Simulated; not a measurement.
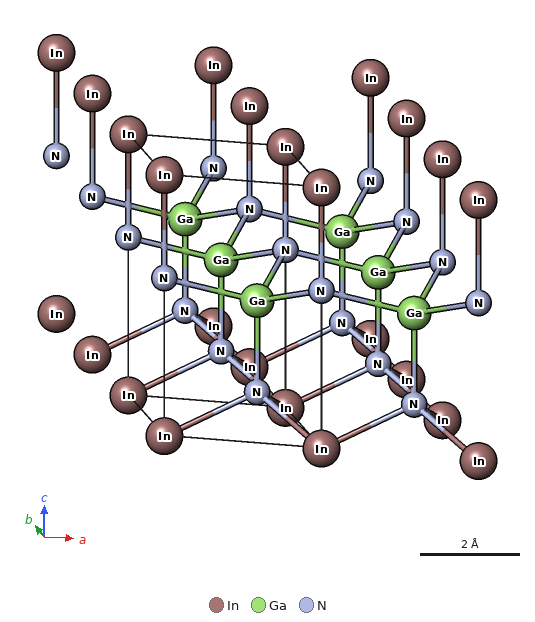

The structure (ball-and-stick view of the cell of the calculation, repeated 2 × 3 × 1, seen slightly off an axis). An atom can appear more than once, as a periodic image. Near neighbours in the periodic cell (some may lie outside the picture): In has 4 N at 2.10 to 2.17 Å; Ga has 4 N at 1.92 to 2.02 Å; N has 1 Ga at 1.92 Å and 3 In at 2.10 Å; N has 3 Ga at 2.02 Å and 1 In at 2.17 Å.

**Single-point calculation, with input and output: InGaN2**

System: InGaN2 (P3m1, 4 atoms in the cell).
Method: DFT PBEsol, scalar-relativistic, plane waves, PAW, no spin polarisation.

The structure derives from a Materials Project entry.

Input:
```yaml
crystal:
  lattice:
    - [3.3535558103, 0.0, 0.0]
    - [-1.6767779051, 2.9042645247, 0.0]
    - [0.0, 0.0, 5.4997131195]
  atoms:
    - { symbol: In, position: [0.0, 0.0, 0.9971100049] }
    - { symbol: Ga, position: [0.6666666667, 0.3333333333, 0.4959163616] }
    - { symbol: "N", position: [0.6666666667, 0.3333333333, 0.146008881] }
    - { symbol: "N", position: [0.0, 0.0, 0.6025637524] }
basis:
  ecutwfc: 420
kpoints:
  mp_grid: { grid: [12, 12, 6] }
hamiltonian:
  xc: pbesol
scf:
  occupations: { method: gaussian, width: 0.03 }
output:
  forces: true
  stress: true
  eigenvalues: true
```

Machine: 2 threads of Oxide Virtual Turin-like (Zen 5), 32 GiB of memory available, shared host.

Command:
```bash
dft run input.yaml --threads 2 --pin off --max-ram 5120MiB --backend cpu --events-out ev --progress --plain --runs-dir out
```

What the program printed:
```
Engine: dft, x86_64-unknown-linux-gnu
Pseudopotentials: kind: paw
Pseudopotential: In, paw, valence charge 13, recommended cutoff 420 eV (normal), In.paw
Pseudopotential: Ga, paw, valence charge 13, recommended cutoff 420 eV (normal), Ga.paw
Pseudopotential: N, paw, valence charge 5, recommended cutoff 420 eV (normal), N.paw
Functional definition: PBEsol
  exchange = pbesol_x
  correlation = pbesol_c
Crystal: 4 atoms, lattice volume = 53.565 Å³
Basis set: ecut = 420 eV, 1087 PW (Γ), exchange–correlation on 48×48×80 points (8 copies of the dense FFT grid, shifted against one another)
Bands: 22, of which v1, the nominal top of the filled ones, is band 18 counted from 1 (17 counted from 0)
Symmetry: 6 space group operations
Space group: P3m1 (ITA 156), of the structure as read, at distance tolerance 3.8e-5 Å
k-points: 100 of 864 (time reversal used)
Non-local potential: In, projectors of the file, l = 0: 2, l = 1: 2, l = 2: 2, l = 3: 2
Non-local potential: Ga, projectors of the file, l = 0: 2, l = 1: 2, l = 2: 3, l = 3: 1
Non-local potential: N, projectors of the file, l = 0: 2, l = 1: 2, l = 2: 1
PAW form: soft (Blöchl's): semilocal exchange-correlation on the pseudo side does not see the compensation charge
PAW frozen core: In, regenerated for the run's functional, and the local potential with it (the file was generated under x = pbe(κ = 0.804, μ = 0.2195149727645171), c = pbe(β = 0.06672455060314922))
PAW frozen core: Ga, regenerated for the run's functional, and the local potential with it (the file was generated under x = pbe(κ = 0.804, μ = 0.2195149727645171), c = pbe(β = 0.06672455060314922))
PAW frozen core: N, regenerated for the run's functional, and the local potential with it (the file was generated under x = pbe(κ = 0.804, μ = 0.2195149727645171), c = pbe(β = 0.06672455060314922))
PAW one-centre angular grid: In, 590 points (default); XC on 64 Gauss nodes
PAW one-centre angular grid: Ga, 590 points (default); XC on 64 Gauss nodes
PAW one-centre angular grid: N, 110 points (default); XC on 64 Gauss nodes
Initial density: superposition of atomic densities (neutral atoms: chi_scale 0, normalization atom), corrected by the library's trained network
Initial wavefunctions: pseudopotential atomic-orbital guess
Functional: x = pbesol(κ = 0.804, μ = 0.12345679012345678), c = pbesol(β = 0.046)
SCF iter   1: F=—  HF=-10026.450915 eV  |F-HF|=—  |Δ(HF+E_count)|=         —  Δρ=1.37e-2  dr2=1.07e-1  ethr=1.77e-3  ⟨swp⟩=5.9  Hψ=9703  notcnv=0
preconditioner: auto → Resta (q_TF=auto, 2.553 Å⁻¹)  ε∞=4.9  [insulator: Δε(μ)=0.205 eV  Ē_g=15.472 eV  σ=0.030 eV  W_gap=1.00  n_scr=22 (ndim 8)  ℏωp=30.4 eV  f_vac=0.010  D(μ)=0.00/eV (n_scr^D=0)  ε∞_Penn≈4.9]
SCF iter   2: F=—  HF=-10026.422752 eV  |F-HF|=—  |Δ(HF+E_count)|=   2.82e-2  Δρ=2.27e-3  dr2=2.20e-3  ethr=2.97e-4  ⟨swp⟩=2.0  Hψ=3736  notcnv=0
SCF iter   3: F=—  HF=-10026.422376 eV  |F-HF|=—  |Δ(HF+E_count)|=   3.76e-4  Δρ=1.05e-3  dr2=5.42e-4  ethr=6.12e-6  ⟨swp⟩=2.8  Hψ=3982  notcnv=0
SCF iter   4: F=—  HF=-10026.422339 eV  |F-HF|=—  |Δ(HF+E_count)|=   3.70e-5  Δρ=3.13e-4  dr2=6.47e-5  ethr=1.50e-6  ⟨swp⟩=2.0  Hψ=3946  notcnv=0
SCF iter   5: F=—  HF=-10026.422348 eV  |F-HF|=—  |Δ(HF+E_count)|=   8.97e-6  Δρ=1.60e-4  dr2=8.81e-6  ethr=1.80e-7  ⟨swp⟩=2.0  Hψ=3536  notcnv=0
SCF iter   6: F=—  HF=-10026.422345 eV  |F-HF|=—  |Δ(HF+E_count)|=   3.42e-6  Δρ=5.04e-5  dr2=1.21e-6  ethr=2.45e-8  ⟨swp⟩=2.0  Hψ=3836  notcnv=0
SCF iter   7: F=-10026.422346 eV  HF=-10026.422346 eV  |F-HF|=3.48e-8  |Δ(HF+E_count)|=   7.84e-7  Δρ=1.04e-5  dr2=4.99e-8  ethr=2.78e-10  ⟨swp⟩=3.7  Hψ=9978  notcnv=0
SCF 1 converged in 7 iterations: F = -10026.422346 eV  dr2 = 4.99e-8
  greatest PAW one-centre occupation: 0.995 electrons in one spin orbital (limit 2), on the Ga atom at site 1 (counted from 0), in its partial waves of l = 2
```

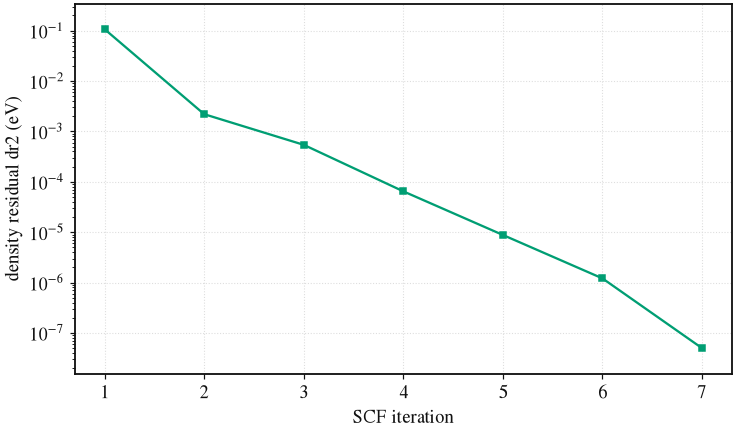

Convergence of the self-consistent field: density residual dr2 against the SCF iteration. The residual falls at every step.

```
SCF converged after 7 iterations
Free energy (F): -10026.422346 eV
Harris-Foulkes:  -10026.422346 eV  (|F-HF|=3.48e-8)
Internal energy: -10026.422346 eV  (E = F + TS)
E sigma→0 (E₀):  -10026.422346 eV
Fermi energy:    9.815831 eV
--- Per-component energies (eV) ---
  E_band       = -10.547012
  E_kinetic    = 619.663986
  E_local      = -3248.580627  (includes V_loc(G=0)·N_el)
  E_nonlocal   = 891.981201
  E_hartree    = 1399.429051
  E_xc         = -399.269644
  E_vxc        = -308.115569  (∫ρ·V_xc dr)
  E_paw        = -6285.804224  (= ΣΔE_a)
  E_vpaw       = -764.354175  (= ΣTr[D̂ρ^β])
  E_aug_tail   = 0.000139  (compensation charges beyond the density's cutoff)
  E_ewald      = -3004.997306
  E_core_change = 1.155078  (= ΣΔE_core)
  E_smearing   = -0.000000  (= −TS)
  E_closure    = -0.000000  (closes the sum)
  Σ components = -10026.422346   (vs F -10026.422346, Δ=0.00e0)
--- Forces (eV/Å), atoms counted from 1 ---
  atom   1  In    -0.00000000    -0.00000000    -0.00094189
  atom   2  Ga     0.00000000     0.00000000    -0.00043256
  atom   3  N      0.00000000    -0.00000000     0.00078655
  atom   4  N     -0.00000000    -0.00000000     0.00066722
  max |Σ_I F_I| component: 7.93e-5 eV/Å
--- Stress (GPa, compression-positive) ---
        0.003282      -0.000000       0.000000
       -0.000000       0.003282      -0.000000
       -0.000000      -0.000000      -0.001402
  P = ⅓ Tr σ = 0.0017 GPa (0.017 kbar)
--- Band table (eV; the first three rows and the last of 100) ---
  k-point 0: bands = ["-5.7166", "-5.3666", "-4.0519", "-4.0519", "-3.9883", "-3.8895", "-3.8895", "-3.7063", "-3.7063", "-3.3003", "-3.3003", "-2.0228", "2.9736", "8.4283", "8.4283", "9.3298", "9.6601", "9.6601", "9.9696", "12.9373", "17.0863", "18.6709"]
  k-point 1: bands = ["-5.6763", "-5.3559", "-4.0521", "-4.0521", "-3.9457", "-3.8930", "-3.8930", "-3.7018", "-3.7018", "-3.3013", "-3.3013", "-2.2893", "3.4051", "8.3966", "8.4784", "8.4784", "9.6053", "9.6053", "10.8151", "12.9402", "16.8880", "18.6764"]
  k-point 2: bands = ["-5.5950", "-5.3305", "-4.0525", "-4.0525", "-3.9002", "-3.9002", "-3.7898", "-3.6929", "-3.6929", "-3.3035", "-3.3035", "-2.8461", "4.4453", "7.1354", "8.5955", "8.5955", "9.4767", "9.4767", "11.7477", "12.9150", "16.4268", "18.4757"]
  k-point 99: bands = ["-5.5193", "-5.1197", "-3.9685", "-3.9377", "-3.9356", "-3.8794", "-3.5869", "-3.4983", "-3.4098", "-3.3666", "-1.9838", "-1.1366", "3.5359", "4.2506", "5.5361", "6.0937", "7.8325", "8.3702", "14.9778", "15.0117", "15.4445", "16.6792"]
```

Key numbers:

- outcome: converged
- space group (tolerance 0.01 Å): P3m1 (156)
- electrons treated: 36
- free energy: −10026.4223 eV
- Fermi energy: 9.816 eV
- gap on the k-point mesh: 0.31 eV
- pressure: 0.00 GPa
- largest force (length of the vector): 0.001 eV/Å
- wall time: 4.2 s (CPU time 8 s)
- peak memory: 0.48 GiB
